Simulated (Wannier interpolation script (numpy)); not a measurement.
# LiPd: spin Hall effect against filling

LiPd in the hexagonal space group P6̄m2; a = 2.767 Å and c = 4.131 Å. The sum runs over 102 × 102 × 68 k-points of a Wannier model, built from an LDA run with spin–orbit coupling in the unnamed code on 6 × 6 × 4 points, with Fermi occupations at 300 K. In σ^z_xy the upper letter is the direction of the spin, the lower ones those of current and field. The unit, (ħ/e) S/cm, gives half the numbers of ħ/2e. Here x lies along a and z along c.

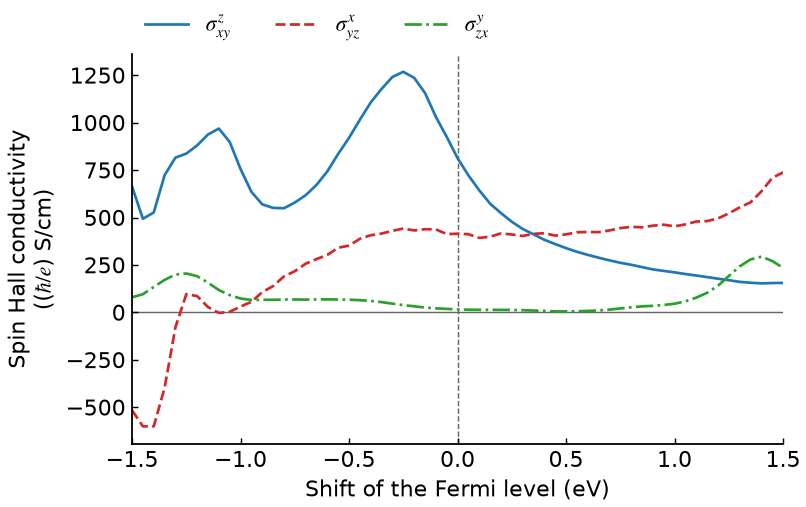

The component σ^z_xy of the neutral crystal, at zero shift, is 814 (ħ/e) S/cm. It is sensitive to the filling: within 0.1 eV to either side it ranges from 644 to 1030 (ħ/e) S/cm. σ^z_xy keeps its sign over the range shown. σ^z_xy lies farthest from zero at −0.25 eV, with 1270 (ħ/e) S/cm. Other potentials or Wannier functions can move such values by a tenth or more. Small kinks in the curve can come from the finite mesh. The other components shown are σ^x_yz = 415 and σ^y_zx = 16 (ħ/e) S/cm at the Fermi level, so the response depends on how spin and current lie to the crystal axes. The shift moves the filling alone; the bands stay those of the pure crystal. What impurities add to the effect isn't part of this sum.

Unless a measurement is named, the values are calculated.

Run time: 54 s on 4 threads of Intel Xeon Platinum 8488C (Sapphire Rapids), shared host (Wannier interpolation script, sums over meshes up to 102×102×68, LDA, spin-orbit, LiPd, 2 atoms, k-mesh 6×6×4, cutoff 420 eV). The earlier runs whose files it reads are not counted.
